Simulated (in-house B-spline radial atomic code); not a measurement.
**Db³⁴⁺: excited configurations**

How much energy does it take to promote electrons of Db³⁴⁺ to other shells? Each configuration is solved by itself and compared with the reference.

Program: in-house B-spline radial atomic code version 1. Level of theory: Dirac-Hartree-Fock, average of configuration, Fermi nucleus, basis-set limit. These are calculated values, not measurements, unless marked.

### 1 The system

| Property | Result |
| --- | --- |
| element | dubnium (Z = 105) |
| charge | +34 |
| electrons | 71 |
| configuration | [Xe] 4f14 5d3 |
| Hamiltonian | Dirac-Coulomb |
| nucleus | Fermi, rms radius 5.960 fm |

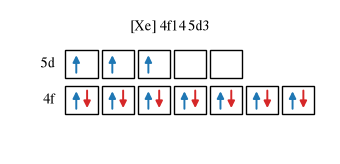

Outer shells as boxes.

The boxes only draw the lowest term's filling; these runs average over all states of the configuration.

Settings, as recorded:

```ini
Z = 105
electrons = 71.0
configuration = [Xe] 4f14 5d3
hamiltonian = dirac
method = hf
spin_polarised = False
nucleus = fermi
rms_radius = 5.959947587995139
mass_number = 268
atomic_mass = 268.125669
speed_of_light = 137.035999084
```

This reference run was done before. Its total energy is -39177.396070 hartree, and its levels are (the highest eight at most):

| orbital | occupation | energy (eV) | <r> (bohr) |
| --- | --- | --- | --- |
| 4d5/2 | 6 | -2252.03 | 0.2926 |
| 4f5/2 | 6 | -1804.22 | 0.2717 |
| 4f7/2 | 8 | -1778.36 | 0.2766 |
| 5s1/2 | 2 | -1545.40 | 0.4933 |
| 5p1/2 | 2 | -1441.09 | 0.4999 |
| 5p3/2 | 4 | -1277.33 | 0.5593 |
| 5d3/2 | 1.2 | -1128.96 | 0.5763 |
| 5d5/2 | 1.8 | -1101.58 | 0.5923 |

### 2 Run with [Xe] 4f14 5d2 6s1

Changes to the settings of step 1:

```diff
@@ -2,3 +2,3 @@
 electrons = 71.0
-configuration = [Xe] 4f14 5d3
+configuration = [Xe] 4f14 5d2 6s1
 hamiltonian = dirac
```

From the run's result record (rounded, not every field):

```text
status: converged
iterations: 9
energy [hartree]: {"total": -39168.7120411, "kinetic": 52522.8242901, "nuclear": -102435.334875, "coulomb": 11294.1589805, "exact_exchange": -550.360436327}
breit [hartree]: {"gaunt": 68.58985, "retardation": -7.056719, "frequency_dependence": -1.903766}
qed [hartree]: {"self_energy": 62.1472, "uehling": -19.48532, "wichmann_kroll": 1.179811}
recoil [hartree]: 0.04209746
total_with_corrections [hartree]: -39065.1988866
orbitals [hartree, bohr; first row names the columns]:
  - ["name", "occ", "eps", "<r>"]
  - ["1s1/2", 2.0, -5994.895, 0.01106]
  - ["2s1/2", 2.0, -1221.3846, 0.045455]
  - ["2p1/2", 2.0, -1184.3973, 0.035978]
  - ["2p3/2", 4.0, -905.90598, 0.048111]
  - ["3s1/2", 2.0, -353.6566, 0.11927]
  - ["3p1/2", 2.0, -336.56412, 0.11107]
  - ["3p3/2", 4.0, -269.51867, 0.13254]
  - ["3d3/2", 4.0, -243.41172, 0.11355]
  - ["3d5/2", 6.0, -231.14148, 0.1196]
  - ["4s1/2", 2.0, -126.33577, 0.25533]
  - ["4p1/2", 2.0, -118.20834, 0.25165]
  - ["4p3/2", 4.0, -99.138006, 0.28964]
  - ["4d3/2", 4.0, -86.491528, 0.28189]
  - ["4d5/2", 6.0, -83.165078, 0.29244]
  - ["5s1/2", 2.0, -57.107292, 0.49204]
  - ["5p1/2", 2.0, -53.225216, 0.4987]
  - ["5p3/2", 4.0, -47.170074, 0.55834]
  - ["4f5/2", 6.0, -66.722959, 0.27141]
  - ["4f7/2", 8.0, -65.771065, 0.27632]
  - ["5d3/2", 0.8, -41.753521, 0.57463]
  - ["5d5/2", 1.2, -40.741461, 0.59057]
  - ["6s1/2", 1.0, -32.182778, 0.82971]
sum_r [bohr^k]: {"-1": 976.0397, "1": 17.64674, "2": 7.183924}
energy_minus_base [hartree]: 8.68402898
energy_minus_base_with_corrections [hartree]: 8.71448427
```

It took 1.1 s on 1 thread, shared host.

energy_minus_base is the energy less that of the reference run.

### 3 [Xe] 4f14 5d2 9g1

Changes to the settings of step 2:

```diff
@@ -2,3 +2,3 @@
 electrons = 71.0
-configuration = [Xe] 4f14 5d2 6s1
+configuration = [Xe] 4f14 5d2 9g1
 hamiltonian = dirac
```

Results of the run:

```text
status: converged
iterations: 9
energy [hartree]: {"total": -39144.5833571, "kinetic": 52488.899691, "nuclear": -102315.800646, "coulomb": 11232.182018, "exact_exchange": -549.864420233}
breit [hartree]: {"gaunt": 68.55515, "retardation": -7.052175, "frequency_dependence": -1.904701}
qed [hartree]: {"self_energy": 62.11159, "uehling": -19.47329, "wichmann_kroll": 1.179146}
recoil [hartree]: 0.04208232
total_with_corrections [hartree]: -39041.1255568
orbitals [hartree, bohr; first row names the columns]:
  - ["name", "occ", "eps", "<r>"]
  - ["1s1/2", 2.0, -5995.9208, 0.01106]
  - ["2s1/2", 2.0, -1222.3467, 0.045455]
  - ["2p1/2", 2.0, -1185.38, 0.035977]
  - ["2p3/2", 4.0, -906.87395, 0.04811]
  - ["3s1/2", 2.0, -354.56667, 0.11926]
  - ["3p1/2", 2.0, -337.48916, 0.11107]
  - ["3p3/2", 4.0, -270.43315, 0.13253]
  - ["3d3/2", 4.0, -244.3367, 0.11354]
  - ["3d5/2", 6.0, -232.06341, 0.11959]
  - ["4s1/2", 2.0, -127.18855, 0.25532]
  - ["4p1/2", 2.0, -119.07626, 0.25159]
  - ["4p3/2", 4.0, -99.993025, 0.28952]
  - ["4d3/2", 4.0, -87.352839, 0.28176]
  - ["4d5/2", 6.0, -84.022817, 0.29229]
  - ["5s1/2", 2.0, -57.861816, 0.49162]
  - ["5p1/2", 2.0, -54.001602, 0.49797]
  - ["5p3/2", 4.0, -47.919385, 0.55682]
  - ["4f5/2", 6.0, -67.589155, 0.27122]
  - ["4f7/2", 8.0, -66.63571, 0.27611]
  - ["5d3/2", 0.8, -42.50285, 0.57288]
  - ["5d5/2", 1.2, -41.482684, 0.58861]
  - ["9g7/2", 0.44444, -8.0514209, 2.965]
  - ["9g9/2", 0.55556, -8.0436156, 2.9684]
sum_r [bohr^k]: {"-1": 974.901, "1": 19.76687, "2": 16.36011}
energy_minus_base [hartree]: 32.812713
energy_minus_base_with_corrections [hartree]: 32.7878141
```

Run time: 1.5 s. Hardware: 1 thread, shared host.

### 4 Configuration [Kr] 4d9 4f14 5s2 5p6 5d3 6s1

Changes to the settings of step 3:

```diff
@@ -2,3 +2,3 @@
 electrons = 71.0
-configuration = [Xe] 4f14 5d2 9g1
+configuration = [Kr] 4d9 4f14 5s2 5p6 5d3 6s1
 hamiltonian = dirac
```

Results of the run:

```text
status: converged
iterations: 9
energy [hartree]: {"total": -39125.8405731, "kinetic": 52481.0759023, "nuclear": -102282.909911, "coulomb": 11221.0381469, "exact_exchange": -545.044711186}
breit [hartree]: {"gaunt": 68.51257, "retardation": -7.046753, "frequency_dependence": -1.90429}
qed [hartree]: {"self_energy": 62.15508, "uehling": -19.48813, "wichmann_kroll": 1.17998}
recoil [hartree]: 0.04211448
total_with_corrections [hartree]: -39022.3900124
orbitals [hartree, bohr; first row names the columns]:
  - ["name", "occ", "eps", "<r>"]
  - ["1s1/2", 2.0, -5996.3812, 0.01106]
  - ["2s1/2", 2.0, -1222.848, 0.045453]
  - ["2p1/2", 2.0, -1185.8723, 0.035976]
  - ["2p3/2", 4.0, -907.35823, 0.048106]
  - ["3s1/2", 2.0, -354.92301, 0.11923]
  - ["3p1/2", 2.0, -337.84755, 0.11104]
  - ["3p3/2", 4.0, -270.75658, 0.13248]
  - ["3d3/2", 4.0, -244.68162, 0.11361]
  - ["3d5/2", 6.0, -232.39823, 0.11967]
  - ["4s1/2", 2.0, -127.22647, 0.25484]
  - ["4p1/2", 2.0, -119.07356, 0.2511]
  - ["4p3/2", 4.0, -99.900148, 0.28887]
  - ["4d3/2", 3.6, -87.383706, 0.2807]
  - ["4d5/2", 5.4, -84.034461, 0.29111]
  - ["4f5/2", 6.0, -67.59853, 0.26992]
  - ["4f7/2", 8.0, -66.637873, 0.27474]
  - ["5s1/2", 2.0, -57.551479, 0.4899]
  - ["5p1/2", 2.0, -53.676149, 0.49633]
  - ["5p3/2", 4.0, -47.544326, 0.55543]
  - ["5d3/2", 1.2, -42.054647, 0.5712]
  - ["5d5/2", 1.8, -41.024219, 0.58711]
  - ["6s1/2", 1.0, -32.323857, 0.82635]
sum_r [bohr^k]: {"-1": 974.5881, "1": 17.87038, "2": 7.403422}
energy_minus_base [hartree]: 51.5554971
energy_minus_base_with_corrections [hartree]: 51.5233584
```

Wall time 1.1 s (1 thread, shared host).

### 5 Run with [Xe] 4f13 5d3 7f1

Changes to the settings of step 4:

```diff
@@ -2,3 +2,3 @@
 electrons = 71.0
-configuration = [Kr] 4d9 4f14 5s2 5p6 5d3 6s1
+configuration = [Xe] 4f13 5d3 7f1
 hamiltonian = dirac
```

Results of the run:

```text
status: converged
iterations: 9
energy [hartree]: {"total": -39127.1946932, "kinetic": 52476.3967642, "nuclear": -102240.996614, "coulomb": 11183.0544464, "exact_exchange": -545.649290125}
breit [hartree]: {"gaunt": 68.56987, "retardation": -7.056934, "frequency_dependence": -1.906068}
qed [hartree]: {"self_energy": 62.12112, "uehling": -19.475, "wichmann_kroll": 1.17925}
recoil [hartree]: 0.04210781
total_with_corrections [hartree]: -39023.7203555
orbitals [hartree, bohr; first row names the columns]:
  - ["name", "occ", "eps", "<r>"]
  - ["1s1/2", 2.0, -5996.6564, 0.01106]
  - ["2s1/2", 2.0, -1223.1772, 0.045457]
  - ["2p1/2", 2.0, -1186.1845, 0.03598]
  - ["2p3/2", 4.0, -907.71591, 0.048114]
  - ["3s1/2", 2.0, -355.53265, 0.11926]
  - ["3p1/2", 2.0, -338.44436, 0.11106]
  - ["3p3/2", 4.0, -271.38438, 0.13251]
  - ["3d3/2", 4.0, -245.27832, 0.11352]
  - ["3d5/2", 6.0, -233.00877, 0.11956]
  - ["4s1/2", 2.0, -127.87252, 0.25479]
  - ["4p1/2", 2.0, -119.76015, 0.25101]
  - ["4p3/2", 4.0, -100.55662, 0.28867]
  - ["4d3/2", 4.0, -87.921279, 0.28069]
  - ["4d5/2", 6.0, -84.562473, 0.29112]
  - ["5s1/2", 2.0, -58.012259, 0.48949]
  - ["5p1/2", 2.0, -54.159141, 0.49562]
  - ["5p3/2", 4.0, -48.002527, 0.55406]
  - ["4f5/2", 5.5714, -68.268427, 0.26954]
  - ["4f7/2", 7.4286, -67.303708, 0.27435]
  - ["5d3/2", 1.2, -42.519267, 0.56949]
  - ["5d5/2", 1.8, -41.482055, 0.5852]
  - ["7f5/2", 0.42857, -15.356866, 1.5489]
  - ["7f7/2", 0.57143, -15.281204, 1.5572]
sum_r [bohr^k]: {"-1": 974.1886, "1": 18.59185, "2": 9.351966}
energy_minus_base [hartree]: 50.2013769
energy_minus_base_with_corrections [hartree]: 50.1930153
```

Wall time 1.3 s (1 thread, shared host).

### 6 Configuration [Kr] 4d10 4f14 5s2 5p5 5d3 9f1

Changes to the settings of step 5:

```diff
@@ -2,3 +2,3 @@
 electrons = 71.0
-configuration = [Xe] 4f13 5d3 7f1
+configuration = [Kr] 4d10 4f14 5s2 5p5 5d3 9f1
 hamiltonian = dirac
```

Results of the run:

```text
status: converged
iterations: 9
energy [hartree]: {"total": -39137.2735522, "kinetic": 52473.2538639, "nuclear": -102286.684644, "coulomb": 11224.3238695, "exact_exchange": -548.166641503}
breit [hartree]: {"gaunt": 68.50607, "retardation": -7.045986, "frequency_dependence": -1.90059}
qed [hartree]: {"self_energy": 62.09763, "uehling": -19.4709, "wichmann_kroll": 1.178959}
recoil [hartree]: 0.04208995
total_with_corrections [hartree]: -39033.8662819
orbitals [hartree, bohr; first row names the columns]:
  - ["name", "occ", "eps", "<r>"]
  - ["1s1/2", 2.0, -5996.1422, 0.01106]
  - ["2s1/2", 2.0, -1222.4555, 0.045454]
  - ["2p1/2", 2.0, -1185.5022, 0.035977]
  - ["2p3/2", 4.0, -906.97579, 0.048109]
  - ["3s1/2", 2.0, -354.6515, 0.11927]
  - ["3p1/2", 2.0, -337.56918, 0.11108]
  - ["3p3/2", 4.0, -270.5167, 0.13255]
  - ["3d3/2", 4.0, -244.4279, 0.11354]
  - ["3d5/2", 6.0, -232.15509, 0.11959]
  - ["4s1/2", 2.0, -127.27266, 0.25532]
  - ["4p1/2", 2.0, -119.15697, 0.2518]
  - ["4p3/2", 4.0, -100.07003, 0.28987]
  - ["4d3/2", 4.0, -87.452327, 0.28166]
  - ["4d5/2", 6.0, -84.122611, 0.29221]
  - ["4f5/2", 6.0, -67.684402, 0.27115]
  - ["4f7/2", 8.0, -66.73174, 0.27605]
  - ["5s1/2", 2.0, -57.817754, 0.49132]
  - ["5p1/2", 1.6667, -54.080299, 0.49757]
  - ["5p3/2", 3.3333, -48.005855, 0.55609]
  - ["5d3/2", 1.2, -42.494489, 0.57275]
  - ["5d5/2", 1.8, -41.468808, 0.58837]
  - ["9f5/2", 0.42857, -8.810819, 2.8157]
  - ["9f7/2", 0.57143, -8.7785504, 2.8266]
sum_r [bohr^k]: {"-1": 974.6236, "1": 19.66271, "2": 15.39223}
energy_minus_base [hartree]: 40.1225179
energy_minus_base_with_corrections [hartree]: 40.0470889
```

It took 2.4 s on 1 thread, shared host.

### 7 Energies above the reference

| net move | configuration | energy above the reference (eV) | with Breit, QED, recoil (eV) | largest <r> (bohr) |
| --- | --- | --- | --- | --- |
| 5d → 6s | [Xe] 4f14 5d2 6s1 | 236.30 | 237.13 | 0.830 |
| 5d → 9g | [Xe] 4f14 5d2 9g1 | 892.88 | 892.20 | 2.97 |
| 5p → 9f | [Kr] 4d10 4f14 5s2 5p5 5d3 9f1 | 1091.79 | 1089.74 | 2.83 |
| 4f → 7f | [Xe] 4f13 5d3 7f1 | 1366.05 | 1365.82 | 1.56 |
| 4d → 6s | [Kr] 4d9 4f14 5s2 5p6 5d3 6s1 | 1402.90 | 1402.02 | 0.826 |

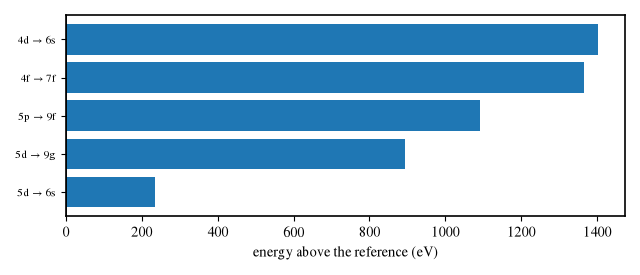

Energy of each configuration above the reference.

Quantum defects of the promoted electron, δ = n − ζ/√(−2ε) with ζ = 35 and ε its orbital energy in hartree:

| promotion | δ |
| --- | --- |
| 5d → 6s | 1.637 |
| 5d → 9g | 0.276 |
| 5p → 9f | 0.654 |
| 4f → 7f | 0.676 |
| 4d → 6s | 1.647 |

**Reading.** At the bottom stands 5d → 6s (236.30 eV), at the top 4d → 6s (1402.90 eV). 2 of them lie above the ionisation threshold that Koopmans' theorem gives (1101.58 eV), where such states can decay by emitting an electron. The defect is largest for 6s (1.65) and least for 9g (0.28): low angular momentum penetrates the core, high angular momentum stays outside it. Two partly filled shells share a symmetry and can mix in the average, which may lower the energy, for: 4f → 7f; 4d → 6s. These are averages over configurations, without correlation, not spectroscopic levels.
